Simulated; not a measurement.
**What do other settings change for KSrCO3F(011) slab (56 atoms)?**

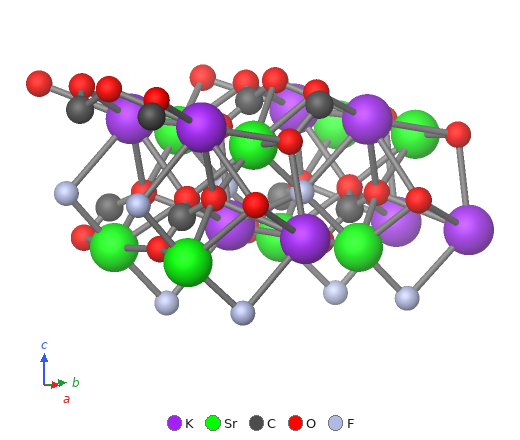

The cell (potassium purple, strontium green, carbon dark grey, oxygen red, fluorine light blue).

The cell holds 56 atoms: 8 K, 8 Sr, 8 C, 24 O and 8 F. Its edges and angles: a = 10.520 Å, b = 14.102 Å, c = 20.457 Å, α = 90.0°, β = 90.0°, γ = 111.9°. It derives from KSrCO3F (P-6m2, COD entry). P-6m2 (COD entry) KSrCO3F (cell 5.26, 5.26, 4.696, 90, 90, 120), (011) slab of 2 repeat layers, 2 x 2 surface cells, 14 Å of vacuum; atoms within 1.96 Å of the bottom held; every coordinate displaced by a Gaussian of 0.07 Å. Vacuum lies along c.

Geometry: as built.

Reference run: Kohn-Sham DFT, PBE, PAW (set soft_2), plane waves, cutoff 420 eV, k-mesh 2×1×1, fermi-dirac smearing of 0.05 eV.

| Quantity | Value |
| --- | --- |
| r.m.s. force component | 3.663 eV/Å |
| gap (highest filled to lowest empty level) | 1.556 eV |
| SCF cycles | 10 |
| time | 28 s on 8 threads of Arm Neoverse V2, shared host |

Q: Estimate how much each variant changes the results, and its time and memory.
- functional BLYP
- r2SCAN+rVV10 (500 eV)
- support functions medium
- cutoff 600 eV
- spin polarised
- isolated slab (cell lengthened by the program)
- basis.xc_grid = 4 and scf.mixing.preconditioner = "ldos"

Differences are against the plane-wave reference (Kohn-Sham DFT, PBE, PAW (set soft_2), plane waves), whose r.m.s. force component is 3.66 eV/Å. Energies are set beside the reference only for runs with its functional, potentials and electron count. Times are for 8 threads of Arm Neoverse V2, shared host. The reference's time includes the DOS, ELF and grids, which some other runs skip.

```csv
run,"Δ force, r.m.s. (meV/Å)",share of r.m.s. force (%),Δ energy (meV/atom),Δ gap (eV),cycles,time,host memory (GiB)
reference,-,-,-,-,10,28 s,6.3
functional BLYP,97.7,2.67,-,-0.023,10,26 s,6.3
r2SCAN+rVV10 (500 eV),201,5.48,-,0.524,10,2.1 min,14
support functions medium,8.47,0.231,-5.28,6.0e-4,13,93 s,6.2
cutoff 600 eV,5.32,0.145,-4.08,7.0e-4,10,47 s,11
spin polarised §,0.025,7.0e-4,0,0,15,43 s,9.8
isolated slab (cell lengthened by the program),3.37,0.0921,0.0188,-0.0108,10,58 s,11
basis.xc_grid = 4 and scf.mixing.preconditioner = "ldos",0.018,5.0e-4,-0.0077,-1.0e-4,10,29 s,8.0
```

§ No starting moments were typed, so this run doesn't test for magnetism.

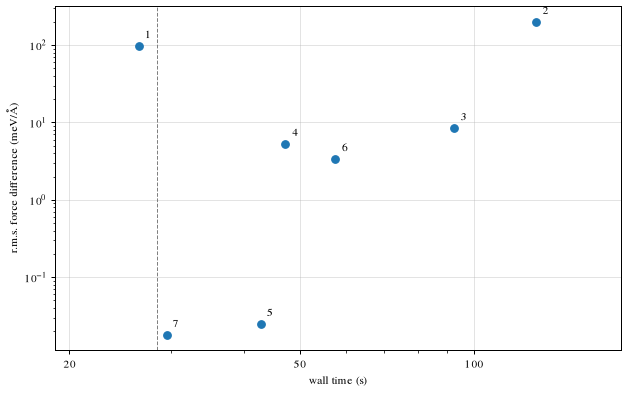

Force difference from the reference against wall time; the dashed line marks the reference's time. Points: 1 functional BLYP; 2 r2SCAN+rVV10 (500 eV); 3 support functions medium; 4 cutoff 600 eV; 5 spin polarised; 6 isolated slab (cell lengthened by the program); 7 basis.xc_grid = 4 and scf.mixing.preconditioner = "ldos".

Among the changes of functional, dispersion, potentials or spin set against this reference that can be judged, r2SCAN+rVV10 (500 eV) moves the forces most, by 201 meV/Å r.m.s. (5.5 %). Left aside, for changing more than the model or being in doubt: spin polarised (0.025 meV/Å). Among numerical settings the force difference runs from 0.018 meV/Å (basis.xc_grid = 4 and scf.mixing.preconditioner = "ldos") to 8.5 meV/Å (support functions medium). At 56 atoms the run with support functions medium takes roughly 3.3 times the time of plane waves (whose run also made extra analyses, so the like-for-like ratio is larger), in 13 SCF cycles against 10. In energy the support functions at preset levels lie below plane waves at 420 eV. Their grid holds more waves than that cutoff, so part of the difference is likely the reference's own basis error. 

[Logs are printed without paths, hosts, clocks, repeated set-up lines and the standing remarks that a program may print on its own settings, such as how far it seeks lower states.]

[Hosts, paths, dates, database ids (printed as entryN), source tags and the programs' standing remarks are cut or masked in the printed files.]
